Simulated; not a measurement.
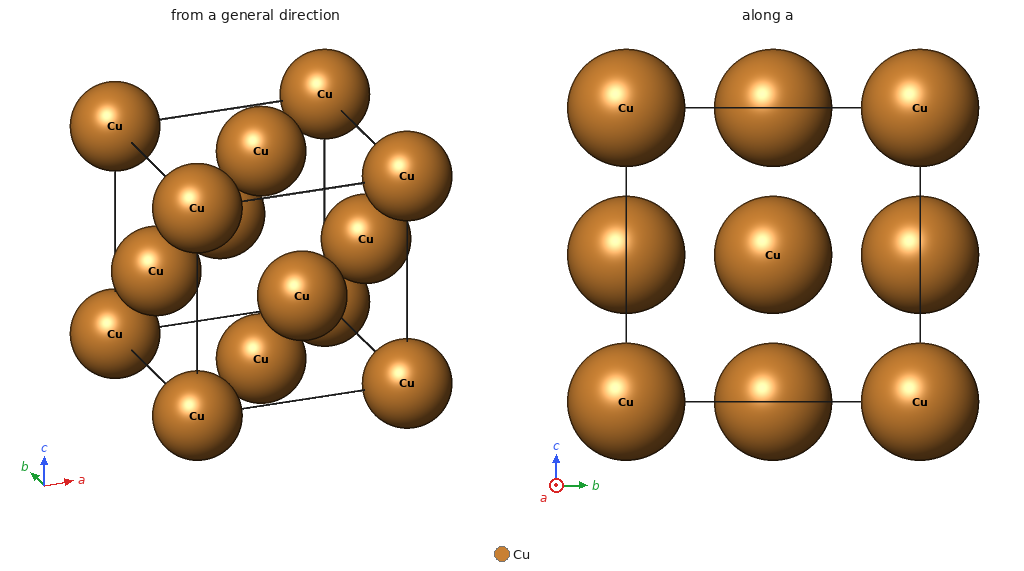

Spheres-only drawing of the structure, looking from a general direction and along the a axis. The conventional unit cell is drawn as a box.

Lattice: a = 3.702 Å, b = 3.702 Å, c = 3.702 Å, α = 90.00°, β = 90.00°, γ = 90.00°.

> How many atoms does the cell contain?

4 (copper), counting shared atoms by their share.

> State the lattice type.

Face-centred cubic.

> Determine the space group.

Fm-3m (No. 225), with Cu on 4a.

Starting structure: a structure as deposited in the Crystallography Open Database. Earlier steps of the study may have refined or changed the cell and positions. It was run through an electronic-structure code as a DFT input.
